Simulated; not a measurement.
# BFH₅NSi: a spread of methods and bases

How do the results and run time of BFH₅NSi respond when the settings are drawn wide?

Program: an electronic-structure code, Gaussian basis. Level of theory: the settings change from run to run. These are calculated values, not measurements.

## 1. The geometry

The structure was relaxed beforehand with PBE0-D4 in a triple-zeta def2 set.

SMILES `N[SiH2]BF`, 9 atoms, charge 0, spin multiplicity 1.

Atoms are counted from 1 here; the program's logs count them from 0.

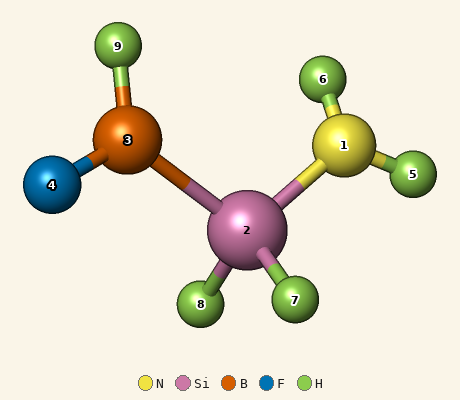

The structure; nitrogen yellow, silicon pink, boron orange, fluorine blue, hydrogen green; atoms are numbered from 1 in the order of the file.

## 2. RPBE/def2-TZVP

This run has multiplicity 3, a grid of angular degree 11, high accuracy, the search for lower states set to light.

in.yaml

```yaml
crystal:
  periodic: [false, false, false]
  atoms:
    - {symbol: N, position_ang: [-0.715583, 1.092793, -0.826124]}
    - {symbol: Si, position_ang: [0.125556, -0.385475, -0.543953]}
    - {symbol: B, position_ang: [0.654981, -0.432738, 1.419867]}
    - {symbol: F, position_ang: [1.518537, -1.339759, 1.846890]}
    - {symbol: H, position_ang: [-1.011669, 1.344543, -1.755410]}
    - {symbol: H, position_ang: [-1.376652, 1.422458, -0.141290]}
    - {symbol: H, position_ang: [1.318427, -0.422745, -1.435752]}
    - {symbol: H, position_ang: [-0.645188, -1.637528, -0.843762]}
    - {symbol: H, position_ang: [0.220092, 0.312251, 2.262434]}
basis:
  gaussian: {orbitals: def2-TZVP, final_grid: {core_spheres: 5, valence_spheres: 4, degree: 11}}
magnetization: {spin_polarized: true, initial_magnetization: 2}
hamiltonian: {xc: {name: RPBE}}
accuracy: high
scf: {lower_state_search: light}
output: {forces: true}
```

The run is started by

```sh
dft run in.yaml --threads 2 --pin off --events-out ev --progress --plain --max-ram 4352MiB
```

Standard output, shortened:

```text
Functional definition: RPBE
  name "RPBE"
  cite "Hammer, Hansen & Nørskov, Phys. Rev. B 59, 7413 (1999) doi:10.1103/PhysRevB.59.7413"
  cite "Perdew, Burke & Ernzerhof, Phys. Rev. Lett. 77, 3865 (1996) doi:10.1103/PhysRevLett.77.3865"
[...]
2898 factors; integrals over basis functions are off by at most 2.4e-8 eV
[...]
mean field -12841.50071017 eV, -471.9164468168 hartree, gradient 6.8e-8 eV, S^2 2.004301; 3 other end points of the search recorded, 0 dependent functions left out
[...]
reference -12841.50071716 eV, -471.9164470737 hartree; 21, 19 occupied and 139, 141 virtual orbitals, 2898 factors
Total energy: -12841.50071716 eV, -471.9164470737 hartree
Atom 0 at    -0.715583     1.092793    -0.826124 Å, force    -0.195037    -0.216624     0.196501 eV/Å
Atom 1 at     0.125556    -0.385475    -0.543953 Å, force     0.365840     0.211228    -0.048495 eV/Å
Atom 2 at     0.654981    -0.432738     1.419867 Å, force    -0.480332     0.674294     0.259624 eV/Å
Atom 3 at     1.518537    -1.339759     1.846890 Å, force     1.192866    -1.397270     0.259936 eV/Å
Atom 4 at    -1.011669     1.344543    -1.755410 Å, force     0.245035     0.378887    -0.468782 eV/Å
Atom 5 at    -1.376652     1.422458    -0.141290 Å, force    -0.438116     0.070313     0.263999 eV/Å
Atom 6 at     1.318427    -0.422745    -1.435752 Å, force     0.140742    -0.043377    -0.285937 eV/Å
Atom 7 at    -0.645188    -1.637528    -0.843762 Å, force    -0.318688    -0.264800     0.104292 eV/Å
Atom 8 at     0.220092     0.312251     2.262434 Å, force    -0.512309     0.587348    -0.281137 eV/Å
Dipole moment:    -0.492514     0.287627    -0.464825 e Å
```

Run time: 10 s. Hardware: 2 threads of Arm Neoverse V1, shared host; peak memory 0.57 GiB.

Largest force 1.855 eV/Å, dipole 3.53 D, ⟨S²⟩ 2.004.

## 3. CAM-B3LYP/aug-cc-pVDZ

This run has multiplicity 3, restricted open-shell orbitals, D4 dispersion, high accuracy.

in.yaml: that of step 2 with these lines changed.

```diff
@@ -13,7 +13,6 @@
 basis:
-  gaussian: {orbitals: def2-TZVP, final_grid: {core_spheres: 5, valence_spheres: 4, degree: 11}}
-magnetization: {spin_polarized: true, initial_magnetization: 2}
-hamiltonian: {xc: {name: RPBE}}
+  gaussian: {orbitals: aug-cc-pVDZ}
+magnetization: {spin_polarized: false, initial_magnetization: 2}
+hamiltonian: {xc: {name: CAM-B3LYP}, dispersion: d4}
 accuracy: high
-scf: {lower_state_search: light}
 output: {forces: true}
```

Same command.

Standard output, shortened:

```text
Functional definition: CAM-B3LYP
  name "CAM-B3LYP"
  cite "Yanai, Tew & Handy, Chem. Phys. Lett. 393, 51 (2004) doi:10.1016/j.cplett.2004.06.011"
  cite "Iikura, Tsuneda, Yanai & Hirao, J. Chem. Phys. 115, 3540 (2001) doi:10.1063/1.1383587"
  cite "Becke, Phys. Rev. A 38, 3098 (1988) doi:10.1103/PhysRevA.38.3098"
  cite "Lee, Yang & Parr, Phys. Rev. B 37, 785 (1988) doi:10.1103/PhysRevB.37.785"
  cite "Vosko, Wilk & Nusair, Can. J. Phys. 58, 1200 (1980) doi:10.1139/p80-159"
[...]
  # Exact exchange under (alpha + beta erf(omega r))/r, Becke's under what is left of 1/r.
[...]
2827 factors; integrals over basis functions are off by at most 3.3e-9 eV
682 factors; integrals over basis functions are off by at most 2.7e-9 eV
[...]
mean field -12838.37567822 eV, -471.8016040110 hartree, gradient 4.3e-8 eV, S^2 2.000000; 2 other end points of the search recorded, 0 dependent functions left out
[...]
Total energy: -12838.49806345 eV, -471.8061015852 hartree
Atom 0 at    -0.715583     1.092793    -0.826124 Å, force    -0.178003    -0.028584     0.279811 eV/Å
Atom 1 at     0.125556    -0.385475    -0.543953 Å, force    -0.081436     0.158801    -0.799980 eV/Å
Atom 2 at     0.654981    -0.432738     1.419867 Å, force    -0.088675     0.506363     0.975996 eV/Å
Atom 3 at     1.518537    -1.339759     1.846890 Å, force     1.001893    -1.335439    -0.065900 eV/Å
Atom 4 at    -1.011669     1.344543    -1.755410 Å, force     0.167973     0.150358    -0.260738 eV/Å
Atom 5 at    -1.376652     1.422458    -0.141290 Å, force    -0.206987     0.020401     0.129093 eV/Å
Atom 6 at     1.318427    -0.422745    -1.435752 Å, force     0.156292     0.005052     0.022509 eV/Å
Atom 7 at    -0.645188    -1.637528    -0.843762 Å, force    -0.121320    -0.125230     0.270739 eV/Å
Atom 8 at     0.220092     0.312251     2.262434 Å, force    -0.649738     0.648279    -0.551530 eV/Å
Dipole moment:    -0.436314     0.214108    -0.442910 e Å
```

Wall time 25 s (2 threads of Arm Neoverse V1, shared host); peak memory 0.93 GiB.

Largest force 1.671 eV/Å, dipole 3.16 D.

## 4. B97/def2-TZVP

Set apart from the defaults: a grid of angular degree 23, the search for lower states set to full.

in.yaml: that of step 3 with these lines changed.

```diff
@@ -13,6 +13,5 @@
 basis:
-  gaussian: {orbitals: aug-cc-pVDZ}
-magnetization: {spin_polarized: false, initial_magnetization: 2}
-hamiltonian: {xc: {name: CAM-B3LYP}, dispersion: d4}
-accuracy: high
+  gaussian: {orbitals: def2-TZVP, final_grid: {core_spheres: 8, valence_spheres: 7, degree: 23}}
+hamiltonian: {xc: {name: B97}}
+scf: {lower_state_search: full}
 output: {forces: true}
```

The command is unchanged.

Standard output, shortened:

```text
Functional definition: B97
  name "B97"
  cite "Becke, J. Chem. Phys. 107, 8554 (1997) doi:10.1063/1.475007"
[...]
      + integral(e_c_pw_opposite_spin*poly(b97_u_opposite, cos0, cos1, cos2))
961 factors; their error is unknown
[...]
mean field -12843.43948770 eV, -471.9876955770 hartree, gradient 4.9e-5 eV, S^2 0.000000; 0 other end points of the search recorded, 0 dependent functions left out
[...]
reference -12843.43951438 eV, -471.9876965574 hartree; 20, 20 occupied and 140, 140 virtual orbitals, 961 factors
Total energy: -12843.43951438 eV, -471.9876965574 hartree
Atom 0 at    -0.715583     1.092793    -0.826124 Å, force     0.005120     0.094817    -0.015216 eV/Å
Atom 1 at     0.125556    -0.385475    -0.543953 Å, force     0.057729    -0.147080    -0.067829 eV/Å
Atom 2 at     0.654981    -0.432738     1.419867 Å, force    -0.169076     0.198146     0.000504 eV/Å
Atom 3 at     1.518537    -1.339759     1.846890 Å, force     0.206779    -0.211081     0.118833 eV/Å
Atom 4 at    -1.011669     1.344543    -1.755410 Å, force    -0.036145     0.034711    -0.085876 eV/Å
Atom 5 at    -1.376652     1.422458    -0.141290 Å, force    -0.068099     0.038681     0.054657 eV/Å
Atom 6 at     1.318427    -0.422745    -1.435752 Å, force    -0.009031    -0.003456     0.001664 eV/Å
Atom 7 at    -0.645188    -1.637528    -0.843762 Å, force     0.007282     0.001577    -0.003357 eV/Å
Atom 8 at     0.220092     0.312251     2.262434 Å, force     0.005442    -0.006316    -0.003380 eV/Å
Dipole moment:    -0.321032     0.218363    -0.096498 e Å
```

It took 2.3 s on 2 threads of Arm Neoverse V1, shared host; peak memory 0.29 GiB.

Largest force 0.318 eV/Å, dipole 1.92 D.

## 5. SVWN5/cc-pVDZ

in.yaml: that of step 4 with these lines changed.

```diff
@@ -13,5 +13,3 @@
 basis:
-  gaussian: {orbitals: def2-TZVP, final_grid: {core_spheres: 8, valence_spheres: 7, degree: 23}}
-hamiltonian: {xc: {name: B97}}
-scf: {lower_state_search: full}
-output: {forces: true}
+  gaussian: {orbitals: cc-pVDZ}
+hamiltonian: {xc: {name: SVWN5}}
```

Same command.

Standard output:

```text
Functional definition: SVWN5
  name "SVWN5"
  cite "Dirac, Proc. Camb. Phil. Soc. 26, 376 (1930) doi:10.1017/S0305004100016108"
  cite "Slater, Phys. Rev. 81, 385 (1951) doi:10.1103/PhysRev.81.385"
  cite "Vosko, Wilk & Nusair, Can. J. Phys. 58, 1200 (1980) doi:10.1139/p80-159"
  exchange = slater_x
  correlation = vwn5_c
1016 factors; their error is unknown
mean field evaluation 1: about -12765.4791 eV, gradient 6.3e1 eV
mean field evaluation 2: about -12708.9863 eV, gradient 1.3e2 eV
mean field evaluation 4: about -12773.2373 eV, gradient 1.4e1 eV
mean field evaluation 8: about -12773.6405 eV, gradient 9.6e-2 eV
mean field evaluation 16: about -12773.6059 eV, gradient 1.8e-5 eV
mean field -12773.60585543 eV, -469.4213569262 hartree, gradient 1.8e-5 eV, S^2 0.000000; 0 other end points of the search recorded, 0 dependent functions left out
reference -12773.60589116 eV, -469.4213582391 hartree; 20, 20 occupied and 65, 65 virtual orbitals, 1016 factors
Total energy: -12773.60589116 eV, -469.4213582391 hartree
```

It took 0.55 s on 2 threads of Arm Neoverse V1, shared host.

## 6. B2GP-PLYP/def2-TZVP

This run has charge +1, multiplicity 2.

in.yaml: that of step 5 with these lines changed.

```diff
@@ -13,3 +13,5 @@
 basis:
-  gaussian: {orbitals: cc-pVDZ}
-hamiltonian: {xc: {name: SVWN5}}
+  gaussian: {orbitals: def2-TZVP}
+total_charge: 1
+magnetization: {spin_polarized: true, initial_magnetization: 1}
+hamiltonian: {xc: {name: B2GP-PLYP}}
```

The command is unchanged.

Standard output, shortened:

```text
Functional definition: B2GP-PLYP
  name "B2GP-PLYP"
  cite "Karton, Tarnopolsky, Lamère, Schatz & Martin, J. Phys. Chem. A 112, 12868 (2008) doi:10.1021/jp801805p"
  cite "Becke, Phys. Rev. A 38, 3098 (1988) doi:10.1103/PhysRevA.38.3098"
  cite "Lee, Yang & Parr, Phys. Rev. B 37, 785 (1988) doi:10.1103/PhysRevB.37.785"
[...]
1071 factors; integrals over basis functions are off by at most 1.2e-3 eV
[...]
mean field -12820.35864530 eV, -471.1394902637 hartree, gradient 5.8e-6 eV, S^2 0.766222; 3 other end points of the search recorded, 0 dependent functions left out
8 core orbitals not correlated: weight in the atoms' cores, before any rotation towards them, 1.000 or more for the frozen orbitals, at most 0.000 for the correlated occupied ones
reference -12820.35876612 eV, -471.1394947037 hartree; 12, 11 occupied and 140, 141 virtual orbitals, 1071 factors
second order -19.46362945 eV of doubles, -0.00000000 eV of singles
Total energy: -12827.36567273 eV, -471.3969937719 hartree
```

Wall time 9 s (2 threads of Arm Neoverse V1, shared host); peak memory 0.35 GiB.

⟨S²⟩ 0.766.

## 7. HSE06/cc-pVTZ

Options: atoms shaken by 0.03 Å, finite nuclei, relativity set to scalar, the search for lower states set to full.

in.yaml

```yaml
crystal:
  periodic: [false, false, false]
  atoms:
    - {symbol: N, position_ang: [-0.703766, 1.119781, -0.870995]}
    - {symbol: Si, position_ang: [0.194991, -0.404729, -0.560312]}
    - {symbol: B, position_ang: [0.623938, -0.445324, 1.452687]}
    - {symbol: F, position_ang: [1.530917, -1.318527, 1.802047]}
    - {symbol: H, position_ang: [-0.986567, 1.361457, -1.736578]}
    - {symbol: H, position_ang: [-1.366209, 1.371519, -0.103652]}
    - {symbol: H, position_ang: [1.336936, -0.450802, -1.385368]}
    - {symbol: H, position_ang: [-0.631976, -1.645308, -0.879224]}
    - {symbol: H, position_ang: [0.174984, 0.281042, 2.252735]}
basis:
  gaussian: {orbitals: cc-pVTZ, nuclear_model: gaussian}
hamiltonian: {xc: {name: HSE06}, pseudopotentials: {relativity: scalar}}
scf: {lower_state_search: full}
```

Launched as before.

Standard output, shortened:

```text
Functional definition: HSE06
  name "HSE06"
  cite "Heyd, Scuseria & Ernzerhof, J. Chem. Phys. 118, 8207 (2003) doi:10.1063/1.1564060"
  cite "Krukau, Vydrov, Izmaylov & Scuseria, J. Chem. Phys. 125, 224106 (2006) doi:10.1063/1.2404663"
  cite "Heyd & Scuseria, J. Chem. Phys. 120, 7274 (2004) doi:10.1063/1.1668634"
  cite "Ernzerhof & Perdew, J. Chem. Phys. 109, 3313 (1998) doi:10.1063/1.476928"
  cite "Perdew, Burke & Ernzerhof, Phys. Rev. Lett. 77, 3865 (1996) doi:10.1103/PhysRevLett.77.3865"
  parent pbe
[...]
  # The whole range is PBE's own exchange, as in plane waves. The composition of these papers is wPBEh.
[...]
1120 factors; their error is unknown
105 factors; integrals over basis functions are off by at most 4.2e-7 eV
[...]
mean field -12854.21271354 eV, -472.3836043242 hartree, gradient 1.4e-5 eV, S^2 0.000000; 0 other end points of the search recorded, 0 dependent functions left out
reference -12854.21275438 eV, -472.3836058251 hartree; 20, 20 occupied and 174, 174 virtual orbitals, 1120 factors
Total energy: -12854.21275438 eV, -472.3836058251 hartree
Relativity: scalar
```

Wall time 2.9 s (2 threads of Arm Neoverse V1, shared host); peak memory 0.31 GiB.

## 8. SVWN5/def2-mTZVPP

This run has a grid of angular degree 23.

in.yaml

```yaml
crystal:
  periodic: [false, false, false]
  atoms:
    - {symbol: N, position_ang: [-0.715583, 1.092793, -0.826124]}
    - {symbol: Si, position_ang: [0.125556, -0.385475, -0.543953]}
    - {symbol: B, position_ang: [0.654981, -0.432738, 1.419867]}
    - {symbol: F, position_ang: [1.518537, -1.339759, 1.846890]}
    - {symbol: H, position_ang: [-1.011669, 1.344543, -1.755410]}
    - {symbol: H, position_ang: [-1.376652, 1.422458, -0.141290]}
    - {symbol: H, position_ang: [1.318427, -0.422745, -1.435752]}
    - {symbol: H, position_ang: [-0.645188, -1.637528, -0.843762]}
    - {symbol: H, position_ang: [0.220092, 0.312251, 2.262434]}
basis:
  gaussian: {orbitals: def2-mTZVPP, final_grid: {core_spheres: 8, valence_spheres: 7, degree: 23}}
hamiltonian: {xc: {name: SVWN5}}
output: {forces: true}
```

Same command.

Standard output, shortened:

```text
Functional definition: SVWN5
  name "SVWN5"
  cite "Dirac, Proc. Camb. Phil. Soc. 26, 376 (1930) doi:10.1017/S0305004100016108"
  cite "Slater, Phys. Rev. 81, 385 (1951) doi:10.1103/PhysRev.81.385"
  cite "Vosko, Wilk & Nusair, Can. J. Phys. 58, 1200 (1980) doi:10.1139/p80-159"
[...]
1014 factors; their error is unknown
[...]
mean field -12776.23461818 eV, -469.5179621754 hartree, gradient 3.2e-5 eV, S^2 0.000000; 0 other end points of the search recorded, 0 dependent functions left out
[...]
reference -12776.23465567 eV, -469.5179635530 hartree; 20, 20 occupied and 99, 99 virtual orbitals, 1014 factors
Total energy: -12776.23465567 eV, -469.5179635530 hartree
Atom 0 at    -0.715583     1.092793    -0.826124 Å, force     0.460216    -0.220710     0.124978 eV/Å
Atom 1 at     0.125556    -0.385475    -0.543953 Å, force     0.032045     0.056830     0.339595 eV/Å
Atom 2 at     0.654981    -0.432738     1.419867 Å, force     0.086190    -0.180263    -0.308126 eV/Å
Atom 3 at     1.518537    -1.339759     1.846890 Å, force    -0.095021     0.088568    -0.063416 eV/Å
Atom 4 at    -1.011669     1.344543    -1.755410 Å, force    -0.142547     0.125446    -0.470764 eV/Å
Atom 5 at    -1.376652     1.422458    -0.141290 Å, force    -0.325912     0.155369     0.360066 eV/Å
Atom 6 at     1.318427    -0.422745    -1.435752 Å, force     0.125156    -0.003052    -0.095400 eV/Å
Atom 7 at    -0.645188    -1.637528    -0.843762 Å, force    -0.068875    -0.151575    -0.032344 eV/Å
Atom 8 at     0.220092     0.312251     2.262434 Å, force    -0.071252     0.129386     0.145411 eV/Å
Dipole moment:    -0.301562     0.195415    -0.097861 e Å
```

Wall time 0.75 s (2 threads of Arm Neoverse V1, shared host).

Largest force 0.525 eV/Å, dipole 1.79 D.

## 9. r2SCAN50/cc-pVDZ

Set apart from the defaults: charge +1, multiplicity 2, coordinates scaled by 1.25, D3(BJ) with three-body dispersion.

in.yaml

```yaml
crystal:
  periodic: [false, false, false]
  atoms:
    - {symbol: N, position_ang: [-0.894478, 1.365992, -1.032655]}
    - {symbol: Si, position_ang: [0.156945, -0.481843, -0.679941]}
    - {symbol: B, position_ang: [0.818726, -0.540923, 1.774834]}
    - {symbol: F, position_ang: [1.898172, -1.674699, 2.308612]}
    - {symbol: H, position_ang: [-1.264586, 1.680679, -2.194262]}
    - {symbol: H, position_ang: [-1.720815, 1.778073, -0.176613]}
    - {symbol: H, position_ang: [1.648034, -0.528431, -1.794690]}
    - {symbol: H, position_ang: [-0.806485, -2.046911, -1.054702]}
    - {symbol: H, position_ang: [0.275115, 0.390313, 2.828042]}
basis:
  gaussian: {orbitals: cc-pVDZ}
total_charge: 1
magnetization: {spin_polarized: true, initial_magnetization: 1}
hamiltonian: {xc: {name: r2SCAN50}, dispersion: d3bjatm}
output: {forces: true}
```

The command is unchanged.

Standard output, shortened:

```text
Functional definition: r2SCAN50
  name "r2SCAN50"
  cite "Bursch, Neugebauer, Ehlert & Grimme, J. Chem. Phys. 156, 134105 (2022) doi:10.1063/5.0086040"
  cite "Furness, Kaplan, Ning, Perdew & Sun, J. Phys. Chem. Lett. 11, 8208 (2020) doi:10.1021/acs.jpclett.0c02405"
  cite "Furness, Kaplan, Ning, Perdew & Sun, J. Phys. Chem. Lett. 11, 9248 (2020) doi:10.1021/acs.jpclett.0c03077"
  parent r2scan
[...]
802 factors; integrals over basis functions are off by at most 1.1e-3 eV
[...]
mean field -12822.39605132 eV, -471.2143635538 hartree, gradient 2.6e-5 eV, S^2 0.774414; 2 other end points of the search recorded, 0 dependent functions left out
[...]
reference -12822.39605863 eV, -471.2143638225 hartree; 20, 19 occupied and 65, 66 virtual orbitals, 802 factors
Total energy: -12822.46428139 eV, -471.2168709625 hartree
Atom 0 at    -0.894478     1.365992    -1.032655 Å, force    -4.391826     0.249393    -1.042767 eV/Å
Atom 1 at     0.156945    -0.481843    -0.679941 Å, force     1.962947    -1.927224     0.078533 eV/Å
Atom 2 at     0.818726    -0.540923     1.774834 Å, force     2.149893    -1.708749     2.914514 eV/Å
Atom 3 at     1.898172    -1.674699     2.308612 Å, force    -4.622473     4.735686    -2.669422 eV/Å
Atom 4 at    -1.264586     1.680679    -2.194262 Å, force     1.613773    -0.976545     4.833386 eV/Å
Atom 5 at    -1.720815     1.778073    -0.176613 Å, force     3.517099    -1.402782    -3.599466 eV/Å
Atom 6 at     1.648034    -0.528431    -1.794690 Å, force    -2.904272     0.458964     1.907153 eV/Å
Atom 7 at    -0.806485    -2.046911    -1.054702 Å, force     1.196728     3.111852     0.471438 eV/Å
Atom 8 at     0.275115     0.390313     2.828042 Å, force     1.478129    -2.540594    -2.893370 eV/Å
Dipole moment:    -1.308088     1.197255    -1.108915 e Å
```

Run time: 6.5 s. Hardware: 2 threads of Arm Neoverse V1, shared host.

Largest force 7.136 eV/Å, ⟨S²⟩ 0.774.

## 10. BCCD(T)/def2-SVPD

Set apart from the defaults: atoms shaken by 0.15 Å.

in.yaml

```yaml
crystal:
  periodic: [false, false, false]
  atoms:
    - {symbol: N, position_ang: [-0.439069, 0.952172, -0.776399]}
    - {symbol: Si, position_ang: [0.016379, -0.287313, -0.706332]}
    - {symbol: B, position_ang: [0.195160, -0.417421, 1.429772]}
    - {symbol: F, position_ang: [1.513666, -1.298898, 1.605439]}
    - {symbol: H, position_ang: [-1.138987, 1.535600, -1.899226]}
    - {symbol: H, position_ang: [-1.139208, 1.363672, -0.126347]}
    - {symbol: H, position_ang: [1.296277, -0.762821, -1.562638]}
    - {symbol: H, position_ang: [-0.760919, -1.544428, -0.942392]}
    - {symbol: H, position_ang: [0.448545, 0.531469, 2.067645]}
basis:
  gaussian: {orbitals: def2-SVPD}
hamiltonian: {xc: {name: HF}}
correlation: {method: bccd_t}
```

Same command.

Standard output, shortened:

```text
Functional definition: HF
  name "HF"
  cite "Fock, Z. Phys. 61, 126 (1930) doi:10.1007/BF01340294"
  parent pbe
[...]
1240 factors; integrals over basis functions are off by at most 9.5e-4 eV
[...]
mean field -12786.27330084 eV, -469.8868769585 hartree, gradient 1.8e-6 eV, S^2 0.000000; 0 other end points of the search recorded, 0 dependent functions left out
8 core orbitals not correlated: weight in the atoms' cores, before any rotation towards them, 1.000 or more for the frozen orbitals, at most 0.000 for the correlated occupied ones
reference -12786.27330084 eV, -469.8868769585 hartree; 12, 12 occupied and 107, 107 virtual orbitals, 1240 factors
second order -15.94230517 eV of doubles, -0.00000000 eV of singles
cycle   1  -16.36102171 eV  change   -4.2e-1 eV  update   1.3e-1
[...]
cycle  14  -17.02877943 eV  change    5.1e-6 eV  update   7.1e-6
perturbative correction -0.62420091 eV, -0.0229389605 hartree
Total energy: -12803.92628118 eV, -470.5356120205 hartree
```

Run time: 19 s. Hardware: 2 threads of Arm Neoverse V1, shared host; peak memory 0.99 GiB.

## 11. The runs in one table

| level | charge | multiplicity | geometry | functions | energy (eV) | time |
| --- | --- | --- | --- | --- | --- | --- |
| RPBE/def2-TZVP | 0 | 3 | relaxed | 160 | -12841.501 | 10 s |
| CAM-B3LYP/aug-cc-pVDZ | 0 | 3 | relaxed | 141 | -12838.498 | 25 s |
| B97/def2-TZVP | 0 | 1 | relaxed | 160 | -12843.440 | 2.3 s |
| SVWN5/cc-pVDZ | 0 | 1 | relaxed | 85 | -12773.606 | 0.55 s |
| B2GP-PLYP/def2-TZVP | 1 | 2 | relaxed | 160 | -12827.366 | 9 s |
| HSE06/cc-pVTZ | 0 | 1 | shaken | 194 | -12854.213 | 2.9 s |
| SVWN5/def2-mTZVPP | 0 | 1 | relaxed | 119 | -12776.235 | 0.75 s |
| r2SCAN50/cc-pVDZ | 1 | 2 | scaled | 85 | -12822.464 | 6.5 s |
| BCCD(T)/def2-SVPD | 0 | 1 | shaken | 127 | -12803.926 | 19 s |

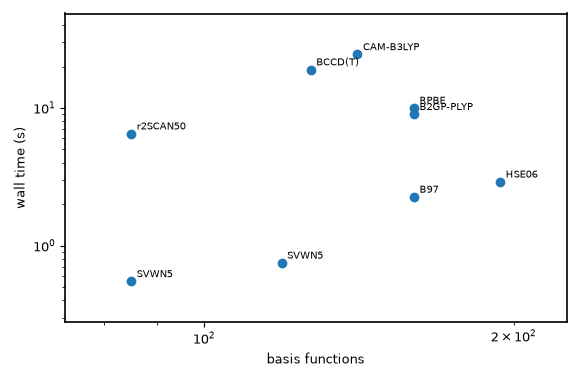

Wall time against the number of basis functions (shared host).

## 12. Results

| quantity | value |
| --- | --- |
| runs | 9 |
| quickest | SVWN5/cc-pVDZ, 0.55 s |
| slowest | CAM-B3LYP/aug-cc-pVDZ, 25 s |
| spread of total energies, same state and geometry | 69.8 eV |
| dipole, same state and geometry | 1.79 to 1.92 D |

CAM-B3LYP/aug-cc-pVDZ took 45 times as long as SVWN5/cc-pVDZ. The jobs differ in tasks and options as well as level. Total energies at one charge and spin differ by 70 eV between levels, so only differences within one level mean anything. At the PBE0-D4/def2-TZVP geometry and in the same state, runs without warnings or point charges leave forces up to 0.53 eV/Å (SVWN5/def2-mTZVPP).
